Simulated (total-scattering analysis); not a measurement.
# Heating Cu₃Au-type CuAu₃: what happens to the pair distribution function

500 atoms of Cu₃Au-type CuAu₃ were heated step by step at zero pressure. The method: classical molecular dynamics, EAM universal-3 functions (Foiles, Baskes and Daw, Phys. Rev. B 33, 7983 (1986)). On the left stands the X-ray G(r) at four temperatures, each an average over 5.2 ps, on the right the mean square displacement along one direction. The run at 1130 K is left out, neither a sound crystal nor a full liquid.

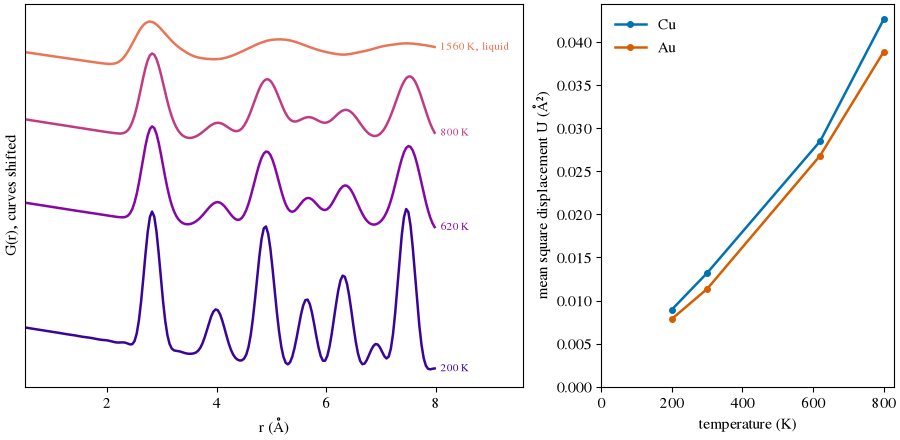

The peaks of G(r) are the distances between atoms; small ripples between them can come from the limited range of Q. Heating makes them wider and lower, since every atom swings further: U of Au grows from 0.0079 Å² at 200 K to 0.039 Å² at 800 K. Over that range T rises 4.0-fold and U between 4.8-fold (Cu) and 4.9-fold (Au), more than in proportion, since the vibrations aren't quite harmonic. The motion is classical, so U goes to zero with the temperature; real atoms keep their zero-point motion. The crystal still holds at 800 K, and the run at 1560 K is liquid. A periodic crystal has no surface where melting could begin and overheats, so these runs only say that the potential's melting point lies below 1560 K.

Unless a measurement is named, the values are calculated.

Measured cost: 18 s on 1 thread of Arm Neoverse V1, shared host (LAMMPS, dynamics of 29056 steps in all, CuAu3, 500 atoms).
